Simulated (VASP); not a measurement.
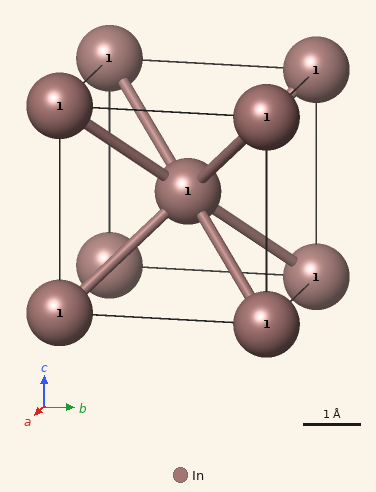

The structure as given in the input (ball-and-stick view of the cell 2 times as large as that of the calculation, set on its symmetry axes, seen slightly off an axis; atoms are numbered from 1 in the order of the input). Near neighbours in the crystal (not all of them lie inside the picture): In has 8 In at 3.26 Å.

Density-of-states run of In

In (1 atom in the cell), computed with Kohn-Sham DFT of a periodic cell, PBEsol with D3(BJ), VASP PAW PBE potentials, minimal, release 54, no spin polarisation (VASP 6.6.1).

The structure derives from a Materials Project entry.

### INCAR
```
ENCUT = 500.000000
SIGMA = 0.100000
EDIFF = 1.00e-06
ALGO = Normal
GGA = PS
PREC = Accurate
ISIF = 2
ISMEAR = 1
LORBIT = 10
NELM = 80
IVDW = 12
LASPH = .TRUE.
LCHARG = .FALSE.
LWAVE = .FALSE.
LREAL = .FALSE.
```

### KPOINTS
```
KPOINTS created by Atomic Simulation Environment
0
Gamma
10 10 10
0 0 0
```

### POSCAR
```
In
 1.0000000000000000
    -1.8825252400000001    1.8825252400000001    1.8825252400000001
     1.8825252400000001   -1.8825252400000001    1.8825252400000001
     1.8825252400000001    1.8825252400000001   -1.8825252400000001
 In 
   1
Cartesian
  0.0000000000000000  0.0000000000000000  0.0000000000000000
```

Machine: 1 thread of Intel Xeon (Sapphire Rapids), 256 GiB of memory available, shared host.

Launch command:
```bash
python run.py
```

### OSZICAR
```
N       E                     dE             d eps       ncg     rms          rms(c)
DAV:   1     0.317444837078E-01    0.31744E-01   -0.85114E+02   470   0.350E+02
DAV:   2    -0.293974446396E+01   -0.29715E+01   -0.27686E+01   630   0.326E+01
DAV:   3    -0.298877807857E+01   -0.49034E-01   -0.48847E-01   610   0.390E+00
DAV:   4    -0.298886333047E+01   -0.85252E-04   -0.85252E-04   685   0.168E-01
DAV:   5    -0.298886336468E+01   -0.34211E-07   -0.33808E-07   605   0.285E-03    0.235E+00
DAV:   6    -0.297170109092E+01    0.17162E-01   -0.25511E-03   550   0.241E-01    0.133E+00
DAV:   7    -0.296008880045E+01    0.11612E-01   -0.74716E-03   520   0.407E-01    0.142E-01
DAV:   8    -0.296012669854E+01   -0.37898E-04   -0.15374E-04   700   0.709E-02    0.157E-02
DAV:   9    -0.296012566604E+01    0.10325E-05   -0.51603E-06   595   0.130E-02    0.468E-03
DAV:  10    -0.296012597121E+01   -0.30517E-06   -0.22892E-07   435   0.280E-03
   1 F= -.33113687E+01 E0= -.33106933E+01  d E =-.202637E-02
```

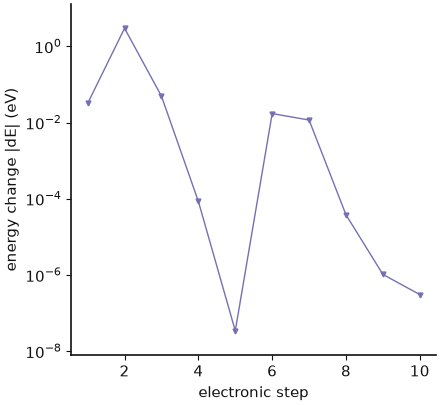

Convergence of the self-consistent field: energy change |dE| against the electronic step. It takes 10 electronic steps. The density is held fixed in the first few steps, and dE rises again when its update begins.

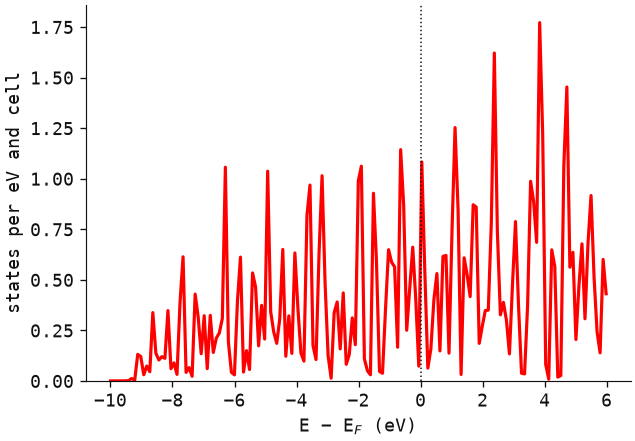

Density of states from the levels on the mesh of the run, whose fine structure reflects that mesh, with energies from the Fermi level of the run. At the top of the window the curve may fall because the computed bands end.

### Key numbers

- outcome: converged
- space group (tolerance 0.01 Å): Im-3m (229)
- electrons treated: 3
- free energy: −3.3114 eV
- dispersion energy: −0.3512 eV
- Fermi energy of the self-consistent step: 4.589 eV
- gap on the k-point mesh: none (metallic)
- pressure: −3.32 GPa
- largest force (length of the vector): under 0.001 eV/Å
- wall time: 8.2 s
- peak memory: 0.15 GiB
